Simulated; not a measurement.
**C₃H₆FIn: one molecule under many settings**

Aim: run C₃H₆FIn under a spread of inputs, and see what each costs and gives.

The runs use an electronic-structure code, Gaussian basis; the settings change from run to run.

1 further run of the same task is left out (for a known fault of the program). Runs told in other sessions of the task aren't counted.

## Step 1: The molecule

The geometry comes from an earlier relaxation with PBE0-D4 in a triple-zeta def2 set; it is a stationary point, not always the lowest conformer. In takes a core potential in def2 sets; no spin-orbit term is included.

11 atoms, charge 0, spin multiplicity 1.

Atoms are counted from 1 here; the program's logs count them from 0.

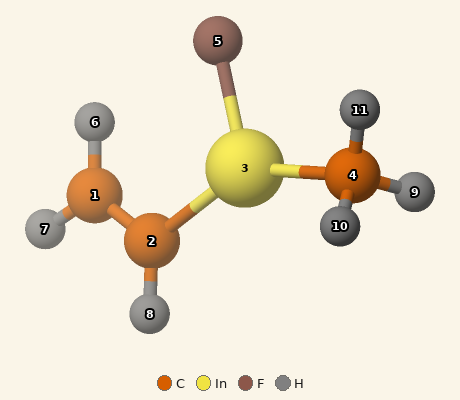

The geometry (carbon orange, indium yellow, fluorine brown, hydrogen grey); atoms are numbered from 1 in the order of the file.

## Step 2: r2SCANh/def2-SVP

This run has relativity set to scalar.

File in.yaml:

```yaml
crystal:
  periodic: [false, false, false]
  atoms:
    - {symbol: C, position_ang: [-0.592914, 1.751231, 1.767704]}
    - {symbol: C, position_ang: [-1.072549, 0.939175, 0.829095]}
    - {symbol: In, position_ang: [0.283194, -0.277541, -0.242586]}
    - {symbol: C, position_ang: [0.524241, -1.742403, -1.765141]}
    - {symbol: F, position_ang: [2.052038, 0.177012, 0.525922]}
    - {symbol: H, position_ang: [0.468782, 1.801496, 1.992587]}
    - {symbol: H, position_ang: [-1.242853, 2.400831, 2.351603]}
    - {symbol: H, position_ang: [-2.142554, 0.921569, 0.637574]}
    - {symbol: H, position_ang: [0.469158, -1.265355, -2.744831]}
    - {symbol: H, position_ang: [-0.251836, -2.505260, -1.705365]}
    - {symbol: H, position_ang: [1.505285, -2.200755, -1.646561]}
basis:
  gaussian: {orbitals: def2-SVP}
hamiltonian: {xc: {name: r2SCANh}, pseudopotentials: {relativity: scalar}}
```

On the command line:

```bash
> dft run in.yaml --threads 4 --pin off --events-out ev --progress --plain --max-ram 10444MiB
```

The program printed:

```text
Functional definition: r2SCANh
  name "r2SCANh"
  cite "Bursch, Neugebauer, Ehlert & Grimme, J. Chem. Phys. 156, 134105 (2022) doi:10.1063/5.0086040"
  cite "Furness, Kaplan, Ning, Perdew & Sun, J. Phys. Chem. Lett. 11, 8208 (2020) doi:10.1021/acs.jpclett.0c02405"
  cite "Furness, Kaplan, Ning, Perdew & Sun, J. Phys. Chem. Lett. 11, 9248 (2020) doi:10.1021/acs.jpclett.0c03077"
  parent r2scan
  parameter a = 0.1
  parameter k0 = 0.174
  parameter k1 = 0.065
  parameter a1 = 4.9479
  exchange = (1 - a)*r2scan_x(k0 = k0, k1 = k1, a1 = a1) + a*exact_x
  correlation = r2scan_c
1286 factors; their error is unknown
mean field evaluation 1: about -11083.9921 eV, gradient 7.1e1 eV
mean field evaluation 2: about -11067.2443 eV, gradient 1.1e2 eV
mean field evaluation 4: about -11096.0264 eV, gradient 4.9e0 eV
mean field evaluation 8: about -11096.0885 eV, gradient 1.7e-1 eV
mean field evaluation 16: about -11096.0981 eV, gradient 7.2e-5 eV
mean field -11096.09813321 eV, -407.7740851899 hartree, gradient 7.2e-5 eV, S^2 0.000000; 0 other end points of the search recorded, 0 dependent functions left out
reference -11096.09814726 eV, -407.7740857062 hartree; 27, 27 occupied and 85, 85 virtual orbitals, 1286 factors
Total energy: -11096.09814726 eV, -407.7740857062 hartree
Relativity: scalar
```

It took 0.95 s on 4 threads of AMD EPYC 9R45, shared host; peak memory 0.25 GiB.

## Step 3: r2SCANh/def2-TZVP

This run has charge -1, multiplicity 2, D3(BJ) dispersion.

in.yaml, as its differences from that of step 2:

```diff
@@ -15,3 +15,5 @@
 basis:
-  gaussian: {orbitals: def2-SVP}
-hamiltonian: {xc: {name: r2SCANh}, pseudopotentials: {relativity: scalar}}
+  gaussian: {orbitals: def2-TZVP}
+total_charge: -1
+magnetization: {spin_polarized: true, initial_magnetization: 1}
+hamiltonian: {xc: {name: r2SCANh}, dispersion: d3bj}
```

The command is unchanged.

The program printed:

```text
Warning: the engine holds no damping parameters fitted to this dispersion correction and functional, so the run takes those fitted to r2scanh beside the three-body term, which d3bj leaves out (hamiltonian.dispersion, under Limitations)
Functional definition: r2SCANh
  name "r2SCANh"
  cite "Bursch, Neugebauer, Ehlert & Grimme, J. Chem. Phys. 156, 134105 (2022) doi:10.1063/5.0086040"
  cite "Furness, Kaplan, Ning, Perdew & Sun, J. Phys. Chem. Lett. 11, 8208 (2020) doi:10.1021/acs.jpclett.0c02405"
  cite "Furness, Kaplan, Ning, Perdew & Sun, J. Phys. Chem. Lett. 11, 9248 (2020) doi:10.1021/acs.jpclett.0c03077"
  parent r2scan
  parameter a = 0.1
  parameter k0 = 0.174
  parameter k1 = 0.065
  parameter a1 = 4.9479
  exchange = (1 - a)*r2scan_x(k0 = k0, k1 = k1, a1 = a1) + a*exact_x
  correlation = r2scan_c
1348 factors; their error is unknown
mean field evaluation 1: about -11085.2724 eV, gradient 5.3e1 eV
mean field evaluation 2: about -11021.4294 eV, gradient 1.0e2 eV
mean field evaluation 4: about -11099.5819 eV, gradient 1.0e1 eV
mean field evaluation 8: about -11100.1899 eV, gradient 3.4e-1 eV
mean field evaluation 16: about -11100.2007 eV, gradient 7.9e-3 eV
mean field -11100.20070881 eV, -407.9248520626 hartree, gradient 2.6e-5 eV, S^2 0.769363; 1 other end points of the search recorded, 0 dependent functions left out
reference -11100.20073982 eV, -407.9248532021 hartree; 28, 27 occupied and 182, 183 virtual orbitals, 1348 factors
Total energy: -11100.26088175 eV, -407.9270633773 hartree
```

It took 4.7 s on 4 threads of AMD EPYC 9R45, shared host; peak memory 0.8 GiB.

⟨S²⟩ 0.769.

## Step 4: PBEsol/def2-mTZVPP

This run has charge -1, multiplicity 2, atoms shaken by 0.08 Å, a grid of angular degree 47.

File in.yaml:

```yaml
crystal:
  periodic: [false, false, false]
  atoms:
    - {symbol: C, position_ang: [-0.673504, 1.605779, 1.697451]}
    - {symbol: C, position_ang: [-1.308768, 0.763167, 0.854693]}
    - {symbol: In, position_ang: [0.244128, -0.305243, -0.140992]}
    - {symbol: C, position_ang: [0.395165, -1.588469, -1.768326]}
    - {symbol: F, position_ang: [2.115212, 0.104664, 0.524274]}
    - {symbol: H, position_ang: [0.543562, 1.773316, 1.901118]}
    - {symbol: H, position_ang: [-1.266797, 2.437162, 2.443064]}
    - {symbol: H, position_ang: [-2.055460, 1.059531, 0.611461]}
    - {symbol: H, position_ang: [0.577713, -1.225728, -2.638992]}
    - {symbol: H, position_ang: [-0.252880, -2.548372, -1.731079]}
    - {symbol: H, position_ang: [1.563946, -2.240744, -1.611302]}
basis:
  gaussian: {orbitals: def2-mTZVPP, final_grid: {core_spheres: 20, valence_spheres: 16, degree: 47}}
total_charge: -1
magnetization: {spin_polarized: true, initial_magnetization: 1}
hamiltonian: {xc: {name: PBEsol}}
output: {forces: true}
```

Launched as before.

The program printed:

```text
Functional definition: PBEsol
  name "PBEsol"
  cite "Perdew et al., Phys. Rev. Lett. 100, 136406 (2008) doi:10.1103/PhysRevLett.100.136406"
  cite "Perdew, Burke & Ernzerhof, Phys. Rev. Lett. 77, 3865 (1996) doi:10.1103/PhysRevLett.77.3865"
  parent pbesol
  exchange = pbesol_x
  correlation = pbesol_c
1416 factors; their error is unknown
mean field evaluation 1: about -11042.1744 eV, gradient 6.2e1 eV
mean field evaluation 2: about -10867.9720 eV, gradient 1.3e2 eV
mean field evaluation 4: about -11061.0087 eV, gradient 1.8e1 eV
mean field evaluation 8: about -11062.3344 eV, gradient 1.3e0 eV
mean field evaluation 16: about -11062.3272 eV, gradient 6.2e-3 eV
mean field evaluation 32: about -11061.9651 eV, gradient 1.9e0 eV
mean field -11062.32723362 eV, -406.5330275208 hartree, gradient 8.0e-5 eV, S^2 0.754704; 3 other end points of the search recorded, 0 dependent functions left out
the calculation of the forces begins
reference -11062.32730540 eV, -406.5330301589 hartree; 28, 27 occupied and 119, 120 virtual orbitals, 1416 factors
Total energy: -11062.32730540 eV, -406.5330301589 hartree
Atom 0 at    -0.673504     1.605779     1.697451 Å, force     1.638947     3.495232     3.636085 eV/Å
Atom 1 at    -1.308768     0.763167     0.854693 Å, force    18.318170    -5.426762     4.811191 eV/Å
Atom 2 at     0.244128    -0.305243    -0.140992 Å, force    -1.253854     0.141872     0.367243 eV/Å
Atom 3 at     0.395165    -1.588469    -1.768326 Å, force     2.225659    -6.893166     5.738945 eV/Å
Atom 4 at     2.115212     0.104664     0.524274 Å, force     0.167283     0.167158     0.157118 eV/Å
Atom 5 at     0.543562     1.773316     1.901118 Å, force    -2.976332    -1.014500    -0.514239 eV/Å
Atom 6 at    -1.266797     2.437162     2.443064 Å, force     1.129260    -1.899898    -1.998336 eV/Å
Atom 7 at    -2.055460     1.059531     0.611461 Å, force   -17.348202     5.336670    -5.462323 eV/Å
Atom 8 at     0.577713    -1.225728    -2.638992 Å, force     0.578183     2.587067    -6.261338 eV/Å
Atom 9 at    -0.252880    -2.548372    -1.731079 Å, force     0.406825     1.643515    -0.338738 eV/Å
Atom 10 at     1.563946    -2.240744    -1.611302 Å, force    -2.885940     1.862812    -0.135610 eV/Å
Dipole moment:    -0.230829    -0.169348    -0.423589 e Å
```

It took 2.7 s on 4 threads of AMD EPYC 9R45, shared host; peak memory 0.34 GiB.

Largest force 19.702 eV/Å, ⟨S²⟩ 0.755.

## Step 5: wPBEh/def2-TZVPP

Set apart from the defaults: charge -1, multiplicity 2.

File in.yaml:

```yaml
crystal:
  periodic: [false, false, false]
  atoms:
    - {symbol: C, position_ang: [-0.592914, 1.751231, 1.767704]}
    - {symbol: C, position_ang: [-1.072549, 0.939175, 0.829095]}
    - {symbol: In, position_ang: [0.283194, -0.277541, -0.242586]}
    - {symbol: C, position_ang: [0.524241, -1.742403, -1.765141]}
    - {symbol: F, position_ang: [2.052038, 0.177012, 0.525922]}
    - {symbol: H, position_ang: [0.468782, 1.801496, 1.992587]}
    - {symbol: H, position_ang: [-1.242853, 2.400831, 2.351603]}
    - {symbol: H, position_ang: [-2.142554, 0.921569, 0.637574]}
    - {symbol: H, position_ang: [0.469158, -1.265355, -2.744831]}
    - {symbol: H, position_ang: [-0.251836, -2.505260, -1.705365]}
    - {symbol: H, position_ang: [1.505285, -2.200755, -1.646561]}
basis:
  gaussian: {orbitals: def2-TZVPP}
total_charge: -1
magnetization: {spin_polarized: true, initial_magnetization: 1}
hamiltonian: {xc: {name: wPBEh}}
```

The command is unchanged.

The program printed:

```text
Functional definition: wPBEh
  name "wPBEh"
  cite "Heyd, Scuseria & Ernzerhof, J. Chem. Phys. 118, 8207 (2003) doi:10.1063/1.1564060"
  cite "Krukau, Vydrov, Izmaylov & Scuseria, J. Chem. Phys. 125, 224106 (2006) doi:10.1063/1.2404663"
  cite "Heyd & Scuseria, J. Chem. Phys. 120, 7274 (2004) doi:10.1063/1.1668634"
  cite "Ernzerhof & Perdew, J. Chem. Phys. 109, 3313 (1998) doi:10.1063/1.476928"
  cite "Perdew, Burke & Ernzerhof, Phys. Rev. Lett. 77, 3865 (1996) doi:10.1103/PhysRevLett.77.3865"
  parent pbe
  parameter a = 0.25
  parameter omega = 0.11/bohr
  exchange = wpbe_x - a*pbe_x_sr(omega) + a*exact_x_sr(omega)
  correlation = pbe_c
1531 factors; their error is unknown
124 factors; integrals over basis functions are off by at most 4.4e-7 eV
mean field evaluation 1: about -11081.2680 eV, gradient 5.2e1 eV
mean field evaluation 2: about -11015.5167 eV, gradient 1.0e2 eV
mean field evaluation 4: about -11095.2139 eV, gradient 1.1e1 eV
mean field evaluation 8: about -11095.8753 eV, gradient 2.5e-1 eV
mean field evaluation 16: about -11095.9366 eV, gradient 4.3e-3 eV
mean field evaluation 32: about -11095.2365 eV, gradient 1.6e0 eV
mean field -11095.93660973 eV, -407.7681493115 hartree, gradient 3.7e-5 eV, S^2 0.760525; 3 other end points of the search recorded, 0 dependent functions left out
reference -11095.93668233 eV, -407.7681519797 hartree; 28, 27 occupied and 230, 231 virtual orbitals, 1531 factors
Total energy: -11095.93668233 eV, -407.7681519797 hartree
```

Run time: 4.6 s. Hardware: 4 threads of AMD EPYC 9R45, shared host; peak memory 0.97 GiB.

⟨S²⟩ 0.761.

## Step 6: LC-wPBE/x2c-TZVPPall

Set apart from the defaults: multiplicity 3, restricted open-shell orbitals, a grid of angular degree 47.

in.yaml, as its differences from that of step 5:

```diff
@@ -15,5 +15,4 @@
 basis:
-  gaussian: {orbitals: def2-TZVPP}
-total_charge: -1
-magnetization: {spin_polarized: true, initial_magnetization: 1}
-hamiltonian: {xc: {name: wPBEh}}
+  gaussian: {orbitals: x2c-TZVPPall, final_grid: {core_spheres: 20, valence_spheres: 16, degree: 47}}
+magnetization: {spin_polarized: false, initial_magnetization: 2}
+hamiltonian: {xc: {name: LC-wPBE}}
```

Same command.

The program printed:

```text
Functional definition: LC-wPBE
  name "LC-wPBE"
  cite "Vydrov & Scuseria, J. Chem. Phys. 125, 234109 (2006) doi:10.1063/1.2409292"
  cite "Heyd & Scuseria, J. Chem. Phys. 120, 7274 (2004) doi:10.1063/1.1668634"
  cite "Ernzerhof & Perdew, J. Chem. Phys. 109, 3313 (1998) doi:10.1063/1.476928"
  cite "Perdew, Burke & Ernzerhof, Phys. Rev. Lett. 77, 3865 (1996) doi:10.1103/PhysRevLett.77.3865"
  parent pbe
  parameter omega = 0.4/bohr
  exchange = pbe_x_sr(omega) + exact_x_lr(omega)
  correlation = pbe_c
1603 factors; their error is unknown
445 factors; integrals over basis functions are off by at most 2.0e-5 eV
mean field evaluation 1: about -165933.8222 eV, gradient 6.2e1 eV
mean field evaluation 2: about -165929.3431 eV, gradient 8.1e1 eV
mean field evaluation 4: about -165942.5595 eV, gradient 3.8e0 eV
mean field evaluation 8: about -165942.6452 eV, gradient 3.4e-1 eV
mean field evaluation 16: about -165942.6222 eV, gradient 2.7e-2 eV
mean field evaluation 32: about -165727.6986 eV, gradient 2.6e2 eV
mean field -165943.64952750 eV, -6098.3166394902 hartree, gradient 1.2e-5 eV, S^2 2.000000; 2 other end points of the search recorded, 0 dependent functions left out
reference -165943.64952751 eV, -6098.3166394905 hartree; 42, 40 occupied and 226, 228 virtual orbitals, 1603 factors
Total energy: -165943.64952751 eV, -6098.3166394905 hartree
Relativity: scalar
```

It took 8.5 s on 4 threads of AMD EPYC 9R45, shared host; peak memory 0.89 GiB.

[end of part 1 of 2]
